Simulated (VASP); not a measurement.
# CuO (Tenorite): cell size against the level of theory

Aim: relax CuO (Tenorite) at several levels and hold each cell against experiment. The levels: LDA, PBEsol, PBE, r2SCAN, PBE + D3(BJ), r2SCAN + rVV10, BLYP + D3(BJ) and revPBE + D3(BJ). The start is a cell from a database of measured crystal structures.

Main program and level: VASP 6.6.1; PBEsol, no spin polarisation; plane waves and PAW (Cu, O), in the first sound run; inputs show where later runs differ.

## (1) Starting point

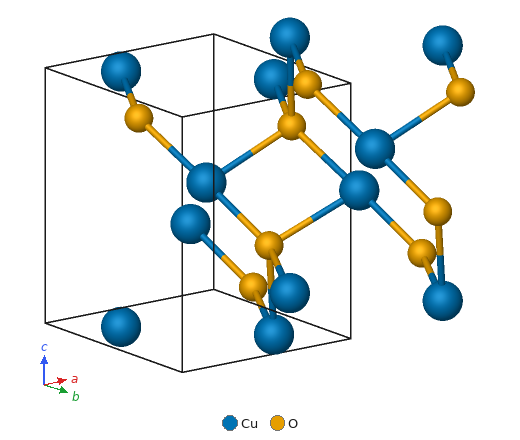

The starting structure, seen from a free direction (copper blue, oxygen orange). 2×1×1 cells are drawn. This picture shows the conventional cell, with its axes. Bonds to atoms that aren't drawn are left out. Some periodic images of atoms are drawn too.

## (2) Relaxation with LDA

Properties are meant for the cell that this level of theory prefers, so cell and atoms are relaxed first (ISIF = 3) until forces and stress are small; EDIFFG sets the threshold. LDA, the lowest rung, knows the local density alone.

Contents of INCAR:

```
SYSTEM = CuO
PREC = Accurate
ENCUT = 560
EDIFF = 1E-06
NELM = 100
ISMEAR = -1
SIGMA = 0.05
LREAL = .FALSE.
ALGO = Normal
GGA = CA
NBANDS = 23
LORBIT = 11
LWAVE = .FALSE.
LCHARG = .FALSE.
KPAR = 4
IBRION = 2
NSW = 60
ISIF = 3
EDIFFG = -0.01
```

Contents of POSCAR:

```
CuO
1.0
    2.3446500000     -1.7134000000      0.0000000000
    2.3446500000      1.7134000000      0.0000000000
   -0.8605543552      0.0000000000      5.0594363927
Cu O
2 2
Direct
    0.0032000000      0.4968000000      0.0000000000
    0.4968000000      0.0032000000      0.5000000000
    0.5714000000      0.4056000000      0.2537000000
    0.4056000000      0.5714000000      0.7537000000
```

Contents of KPOINTS:

```
Automatic mesh
0
Gamma
8 8 5
0 0 0
```

Potentials, in the order of the species: Cu and O (PBE family, release 64).

Command:

```console
mpirun -np 4 vasp_std
```

Output:

```text
[banner, memory and clock lines left out]
running    4 mpi-ranks, on    1 nodes
[...]
|                                                                             |
|               ----> ADVICE to this user running VASP <----                  |
|                                                                             |
|     You enforced a specific xc type in the INCAR file but a different       |
|     [... a line on the potential file left out ...]
|     I HOPE YOU KNOW WHAT YOU ARE DOING!                                     |
|                                                                             |

 LDA part: xc-table for (Slater(with rela. corr.)+CA(PZ))
 , standard interpolation
 POSCAR, INCAR and KPOINTS ok, starting setup
[...]
entering main loop
       N       E                     dE             d eps       ncg     rms          rms(c)
DAV:   1     0.302860600800E+03    0.30286E+03   -0.17507E+04  4446   0.248E+03
DAV:   2     0.109218524646E+02   -0.29194E+03   -0.27281E+03  4383   0.428E+02
DAV:   3    -0.279858326599E+02   -0.38908E+02   -0.36828E+02  5674   0.174E+02
DAV:   4    -0.293224628661E+02   -0.13366E+01   -0.13323E+01  5148   0.339E+01
[...]
DAV:  13    -0.232029660202E+02    0.50954E-04   -0.15220E-04  6899   0.140E-01    0.509E-03
DAV:  14    -0.232029664521E+02   -0.43184E-06   -0.10315E-05  4552   0.335E-02    0.202E-03
DAV:  15    -0.232029664685E+02   -0.16424E-07   -0.58966E-07  2664   0.837E-03
   1 F= -.23202966E+02 E0= -.23194350E+02  d E =-.232030E+02
[... from here on, the cycles between the ionic steps are left out ...]
   2 F= -.23284623E+02 E0= -.23276142E+02  d E =-.816570E-01
   4 F= -.23317805E+02 E0= -.23309262E+02  d E =-.110587E-01
   7 F= -.23340325E+02 E0= -.23331808E+02  d E =-.225101E-01
  10 F= -.23359780E+02 E0= -.23350930E+02  d E =-.983448E-02
  13 F= -.23390265E+02 E0= -.23381546E+02  d E =-.141629E-01
  16 F= -.23406360E+02 E0= -.23397713E+02  d E =-.526302E-02
  19 F= -.23409665E+02 E0= -.23400876E+02  d E =-.266890E-02
  22 F= -.23411715E+02 E0= -.23402700E+02  d E =-.106057E-02
  25 F= -.23413082E+02 E0= -.23403965E+02  d E =-.136717E-02
  28 F= -.23415010E+02 E0= -.23405931E+02  d E =-.163701E-02
  31 F= -.23415930E+02 E0= -.23406869E+02  d E =-.423217E-03
  34 F= -.23416293E+02 E0= -.23407218E+02  d E =-.219613E-03
  37 F= -.23416611E+02 E0= -.23407502E+02  d E =-.675088E-04
  40 F= -.23416847E+02 E0= -.23407776E+02  d E =-.163264E-03
[...]
hard stop encountered!  aborting job ...
[...]
|     The electronic self-consistency was not achieved in the given           |
[...]
soft stop encountered!  aborting job ...
  41 F= -.23420753E+02 E0= -.23411739E+02  d E =-.180275E-01
 deleting file STOPCAR
```

Wall time 15 min (4 MPI ranks of AMD EPYC 7R43, shared host); peak memory 0.81 GiB.

Lines that name or quote the potential files are left out of all logs, and their timing lines are given in words.

The run was stopped at its time limit, by a STOPCAR file.

By then 40 ionic steps had been finished.

More ranks or a longer limit would be the way on, or going on from the last geometry.

## (3) Relaxation with PBEsol

This step: PBEsol, no spin polarisation; plane waves and PAW (Cu, O) (VASP 6.6.1).

PBEsol restores the gradient expansion of exchange and is tuned for the cells of solids.

Edit INCAR of step 2 so:

```diff
@@ -9,3 +9,3 @@
 ALGO = Normal
-GGA = CA
+GGA = PS
 NBANDS = 23
```

POSCAR is that of step 2.

KPOINTS is that of step 2.

Command:

```console
mpirun -np 4 vasp_std
```

Output:

```text
[banner, memory and clock lines left out]
running    4 mpi-ranks, on    1 nodes
 distrk:  each k-point on    1 cores,    4 groups
 distr:  one band on    1 cores,    1 groups

 POSCAR found type information on POSCAR CuO
 POSCAR found :  2 types and       4 ions
 [... a notice as in an earlier step ...]

 LDA part: xc-table for (Slater+PW92), standard interpolation
 POSCAR, INCAR and KPOINTS ok, starting setup
 FFT: planning ... GRIDC
 FFT: planning ... GRID_SOFT
 FFT: planning ... GRID
 WAVECAR not read
 entering main loop
       N       E                     dE             d eps       ncg     rms          rms(c)
DAV:   1     0.304822607366E+03    0.30482E+03   -0.17524E+04  4446   0.248E+03
DAV:   2     0.128784848993E+02   -0.29194E+03   -0.27277E+03  4383   0.428E+02
DAV:   3    -0.259403476687E+02   -0.38819E+02   -0.36748E+02  5659   0.174E+02
DAV:   4    -0.272668694920E+02   -0.13265E+01   -0.13221E+01  5123   0.338E+01
DAV:   5    -0.272884665172E+02   -0.21597E-01   -0.21590E-01  5557   0.381E+00    0.174E+01
DAV:   6    -0.249376773255E+02    0.23508E+01   -0.44483E+01  6189   0.171E+02    0.135E+01
DAV:   7    -0.212028693235E+02    0.37348E+01   -0.11006E+01  5093   0.127E+02    0.267E+00
DAV:   8    -0.213429908637E+02   -0.14012E+00   -0.20057E+00  4565   0.101E+01    0.169E+00
DAV:   9    -0.213009297885E+02    0.42061E-01   -0.78146E-02  7176   0.711E+00    0.470E-01
DAV:  10    -0.212973015427E+02    0.36282E-02   -0.14794E-02  6178   0.169E+00    0.367E-01
DAV:  11    -0.212959184973E+02    0.13830E-02   -0.77521E-03  6648   0.843E-01    0.557E-02
DAV:  12    -0.212959508044E+02   -0.32307E-04   -0.44997E-04  6050   0.265E-01    0.454E-02
DAV:  13    -0.212959557532E+02   -0.49488E-05   -0.44277E-05  6693   0.917E-02    0.539E-03
DAV:  14    -0.212959555432E+02    0.21002E-06   -0.42664E-06  4759   0.194E-02
   1 F= -.21295956E+02 E0= -.21287367E+02  d E =-.212960E+02
 curvature:   0.00 expect dE= 0.000E+00 dE for cont linesearch  0.000E+00
 trial: gam= 0.00000 g(F)=  0.109E+00 g(S)=  0.158E-01 ort = 0.000E+00 (trialstep = 0.100E+01)
 search vector abs. value=  0.125E+00
 bond charge predicted
       N       E                     dE             d eps       ncg     rms          rms(c)
DAV:   1    -0.214330548273E+02   -0.13710E+00   -0.31335E+01  4926   0.481E+01    0.322E+00
DAV:   2    -0.213950767393E+02    0.37978E-01   -0.16375E+00  6593   0.267E+01    0.125E+00
DAV:   3    -0.213655059584E+02    0.29571E-01   -0.16617E-01  5986   0.149E+01    0.859E-01
DAV:   4    -0.213571001369E+02    0.84058E-02   -0.22289E-02  6795   0.392E+00    0.345E-01
DAV:   5    -0.213553290066E+02    0.17711E-02   -0.53576E-03  6943   0.117E+00    0.109E-01
DAV:   6    -0.213551612162E+02    0.16779E-03   -0.57717E-04  6546   0.292E-01    0.356E-02
DAV:   7    -0.213551606409E+02    0.57529E-06   -0.17137E-04  6311   0.119E-01    0.200E-02
DAV:   8    -0.213551542423E+02    0.63986E-05   -0.19965E-05  6556   0.706E-02    0.248E-03
DAV:   9    -0.213551544982E+02   -0.25591E-06   -0.35959E-06  4255   0.177E-02
   2 F= -.21355154E+02 E0= -.21346557E+02  d E =-.591990E-01
[... from here on, the cycles between the ionic steps are left out ...]
   3 F= -.21355407E+02 E0= -.21346801E+02  d E =-.594512E-01
   4 F= -.21362929E+02 E0= -.21354348E+02  d E =-.752253E-02
   5 F= -.21368912E+02 E0= -.21360352E+02  d E =-.135054E-01
   6 F= -.21372607E+02 E0= -.21364062E+02  d E =-.369479E-02
   7 F= -.21382515E+02 E0= -.21373998E+02  d E =-.136029E-01
   8 F= -.21396614E+02 E0= -.21388089E+02  d E =-.277015E-01
   9 F= -.21398855E+02 E0= -.21390245E+02  d E =-.299423E-01
  10 F= -.21402265E+02 E0= -.21393678E+02  d E =-.333530E-01
  11 F= -.21412248E+02 E0= -.21403458E+02  d E =-.998304E-02
  12 F= -.21431479E+02 E0= -.21422653E+02  d E =-.292140E-01
  13 F= -.21413403E+02 E0= -.21405071E+02  d E =-.111381E-01
  14 F= -.21434189E+02 E0= -.21425492E+02  d E =-.319242E-01
  15 F= -.21446548E+02 E0= -.21437875E+02  d E =-.123588E-01
  16 F= -.21449885E+02 E0= -.21441240E+02  d E =-.156958E-01
  17 F= -.21450244E+02 E0= -.21441595E+02  d E =-.160546E-01
  18 F= -.21454498E+02 E0= -.21445707E+02  d E =-.425394E-02
  19 F= -.21454575E+02 E0= -.21445761E+02  d E =-.433064E-02
  20 F= -.21455863E+02 E0= -.21446986E+02  d E =-.128884E-02
  21 F= -.21456028E+02 E0= -.21447120E+02  d E =-.145384E-02
  22 F= -.21456823E+02 E0= -.21447896E+02  d E =-.794731E-03
  23 F= -.21457279E+02 E0= -.21448330E+02  d E =-.125062E-02
  24 F= -.21457955E+02 E0= -.21449010E+02  d E =-.676210E-03
  25 F= -.21458996E+02 E0= -.21450063E+02  d E =-.171674E-02
  26 F= -.21459478E+02 E0= -.21450552E+02  d E =-.482287E-03
  27 F= -.21460341E+02 E0= -.21451435E+02  d E =-.134482E-02
  28 F= -.21460435E+02 E0= -.21451540E+02  d E =-.143960E-02
  29 F= -.21460724E+02 E0= -.21451813E+02  d E =-.289034E-03
  30 F= -.21461150E+02 E0= -.21452194E+02  d E =-.714706E-03
  31 F= -.21461441E+02 E0= -.21452454E+02  d E =-.290677E-03
  32 F= -.21461478E+02 E0= -.21452471E+02  d E =-.327974E-03
  33 F= -.21461556E+02 E0= -.21452546E+02  d E =-.783325E-04
  34 F= -.21461569E+02 E0= -.21452556E+02  d E =-.913566E-04
  35 F= -.21461607E+02 E0= -.21452599E+02  d E =-.374838E-04
  36 F= -.21461605E+02 E0= -.21452603E+02  d E =-.353577E-04
  37 F= -.21461641E+02 E0= -.21452643E+02  d E =-.362515E-04
  38 F= -.21461683E+02 E0= -.21452697E+02  d E =-.780650E-04
  39 F= -.21461711E+02 E0= -.21452727E+02  d E =-.279276E-04
  40 F= -.21461718E+02 E0= -.21452737E+02  d E =-.353645E-04
  41 F= -.21461748E+02 E0= -.21452767E+02  d E =-.292340E-04
 trial-energy change:   -0.000029  1 .order   -0.000029   -0.000034   -0.000023
 step:   1.1520(harm=  1.1520)  dis= 0.00109  next Energy=   -21.461770 (dE=-0.517E-04)
 bond charge predicted
       N       E                     dE             d eps       ncg     rms          rms(c)
DAV:   1    -0.214617497600E+02   -0.15410E-05   -0.16224E-02  4326   0.106E+00    0.494E-02
DAV:   2    -0.214617739798E+02   -0.24220E-04   -0.63395E-04  7047   0.407E-01    0.218E-02
DAV:   3    -0.214617671464E+02    0.68334E-05   -0.36727E-05  6071   0.208E-01    0.151E-02
DAV:   4    -0.214617643150E+02    0.28314E-05   -0.47653E-06  4863   0.695E-02    0.541E-03
DAV:   5    -0.214617639410E+02    0.37402E-06   -0.20557E-06  3097   0.151E-02
  42 F= -.21461764E+02 E0= -.21452785E+02  d E =-.456664E-04
 curvature:  -0.70 expect dE=-0.155E-04 dE for cont linesearch -0.144E-05
 trial: gam= 0.00000 g(F)=  0.152E-04 g(S)=  0.688E-05 ort =-0.150E-04 (trialstep = 0.536E+00)
 search vector abs. value=  0.221E-04
 reached required accuracy - stopping structural energy minimisation
```

The job ended after 15 min (4 MPI ranks; peak memory 0.85 GiB).

Parts of OUTCAR (step 3):

```text
ion  position               nearest neighbor table
   1  0.003  0.497  0.000-   4 1.91   3 1.93   4 1.98   3 2.02
   2  0.497  0.003  0.500-   3 1.91   4 1.93   3 1.98   4 2.02
   3  0.571  0.406  0.254-   2 1.91   1 1.93   2 1.98   1 2.02
   4  0.406  0.571  0.754-   1 1.91   2 1.93   1 1.98   2 2.02

  LATTYP: Found a base centered monoclinic cell.
 ALAT       =     4.6893000000
 B/A-ratio  =     0.7307700510
 C/A-ratio  =     1.0944277397
 COS(beta)  =    -0.1676807457

 Subroutine GETGRP returns: Found  2 space group operations
 (whereof  1 operations were pure point group operations)

The static configuration has the point symmetry C_1 .
 The point group associated with its full space group is C_1h.

 Found     93 irreducible k-points:

   k-points           NKPTS =     93   k-points in BZ     NKDIM =     93   number of bands    NBANDS=     23

   dimension x,y,z NGX =    24 NGY =   24 NGZ =   40
   dimension x,y,z NGXF=    48 NGYF=   48 NGZF=   80

   ENCUT  =  560.0 eV  41.16 Ry    6.42 a.u.   5.60  5.60  9.90*2*pi/ulx,y,z

   NELECT =      34.0000    total number of electrons

 k-points in reciprocal lattice and weights: Automatic mesh
   0.00000000  0.00000000  0.00000000       0.003
   0.12500000  0.00000000 -0.00000000       0.013
   0.25000000  0.00000000 -0.00000000       0.013
   0.37500000  0.00000000 -0.00000000       0.013
   0.50000000  0.00000000 -0.00000000       0.006
   0.12500000  0.12500000 -0.00000000       0.006
   0.25000000  0.12500000  0.00000000       0.013
   0.37500000  0.12500000  0.00000000       0.013
   0.50000000  0.12500000  0.00000000       0.013
[...]
-0.12500000 -0.25000000  0.40000000       0.013
  -0.12500000 -0.12500000  0.40000000       0.006

 average (electrostatic) potential at core
       1 -66.0285       2 -66.0285       3 -70.8886       4 -70.8886

 E-fermi :   5.1881

 k-point     1 :       0.0000    0.0000    0.0000
  band No.  band energies     occupation
    ...
     12       2.6782      2.00000
     13       2.7386      2.00000
     14       2.7473      2.00000
     15       2.8193      2.00000
     16       3.2396      2.00000
     17       5.8061      0.00001
     18       6.0001      0.00000
     19       6.6759      0.00000
     20      11.2596      0.00000
     21      12.6268      0.00000
    ...

 k-point     2 :       0.1250    0.0000   -0.0000
  band No.  band energies     occupation
    ...
     12       2.7033      2.00000
     13       2.7270      2.00000
     14       2.9387      2.00000
     15       2.9619      2.00000
     16       3.2815      2.00000
     17       5.6221      0.00034
     18       5.9043      0.00000
     19       7.1859      0.00000
     20      11.8390      0.00000
     21      12.1677      0.00000
    ...

 k-point     3 :       0.2500    0.0000   -0.0000
  band No.  band energies     occupation
    ...
     12       2.6381      2.00000
     13       2.7010      2.00000
     14       3.1769      2.00000
     15       3.2417      2.00000
     16       3.3418      2.00000
     17       5.3570      0.06600
     18       5.8034      0.00001
     19       8.2781      0.00000
     20      10.9760      0.00000
     21      13.1940      0.00000
    ...

  Total       -0.0228740     -0.0030969     -0.0059821      0.0000000      0.0000000     -0.0008636
  in kB       -0.8602445     -0.1164690     -0.2249738      0.0000000      0.0000000     -0.0324781
  external PRESSURE =      -0.4005624 kB  Pullay stress =       0.0000000 kB

  energy-cutoff  :      560.00
  volume of cell :       42.60
      direct lattice vectors                 reciprocal lattice vectors
     2.118743307 -1.962455494  0.155543490     0.234535683 -0.254782848  0.019795689
     2.118743307  1.962455494  0.155543490     0.234535683  0.254782848  0.019795689
    -0.429735812  0.000000000  5.091430779    -0.014330156  0.000000000  0.195198926

 POSITION                                       TOTAL-FORCE (eV/Angst)
 -----------------------------------------------------------------------------------
      3.15316     -0.98158      0.24100        -0.007051      0.006510     -0.001071
      2.93829      0.98158      2.78671        -0.007051     -0.006510     -0.001071
      1.98594     -0.01352      1.43598         0.007051      0.003628      0.001071
      1.77107      0.01352      3.98170         0.007051     -0.003628      0.001071
 -----------------------------------------------------------------------------------
    total drift:                               -0.002629      0.000000      0.000320

  FREE ENERGIE OF THE ION-ELECTRON SYSTEM (eV)
  ---------------------------------------------------
  free  energy   TOTEN  =       -21.4617639410 eV

  energy  without entropy=      -21.4438055057  energy(sigma->0) =      -21.45278472

 reached required accuracy - stopping structural energy minimisation

 total charge
# of ion       s       p       d       tot
------------------------------------------
    1        0.408   0.422   9.129   9.959
    2        0.408   0.422   9.129   9.959
    3        1.574   3.377   0.000   4.951
    4        1.574   3.377   0.000   4.951
--------------------------------------------------
tot          3.964   7.598  18.258  29.819

[... 3 further parts left out ...]
```

CONTCAR:

```
CuO
   1.00000000000000
     2.1187433071336494   -1.9624554944354937    0.1555434896037348
     2.1187433071336494    1.9624554944354937    0.1555434896037348
    -0.4297358123471834    0.0000000000000000    5.0914307791331215
  Cu              O
     2     2
Direct
     0.9943899205844647    0.4942092074536159    0.0018569641089102
     0.4942092074536159    0.9943899205844647    0.5018569641089102
     0.4976458423315999    0.4907550296303160    0.2518430358910919
     0.4907550296303160    0.4976458423315999    0.7518430358910918
```

This run has no spin polarisation, although Cu can carry a moment. The k-mesh is coarse for a metal. LASPH is off, so gradient terms of the non-spherical density inside the spheres are left out; for open d or f shells this can shift gaps and moments. The PAW data sets were made with PBE, which is usual practice but a small mismatch for other functionals. Oxides and halides of Cu are often magnetic insulators, and a metal at this level, without U or exact exchange, may be an artefact. The run keeps the 2 symmetry operations of its start, so it cannot find a distortion of lower symmetry.

[end of part 1 of 3]

[Lines on the potential files, build, host, timing and source positions are cut from VASP's logs without a mark.]

[Logs are printed without paths, hosts, clocks, repeated set-up lines and the standing remarks that a program may print on its own settings, such as how far it seeks lower states.]

[Hosts, paths, dates, database ids (printed as entryN), source tags and the programs' standing remarks are cut or masked in the printed files.]

[A measured line is paired with the nearest computed mode of its activity, which favours agreement.]

[In band tables of VASP the shares of atoms and orbitals are scaled to a sum of 1 inside the atoms' spheres.]
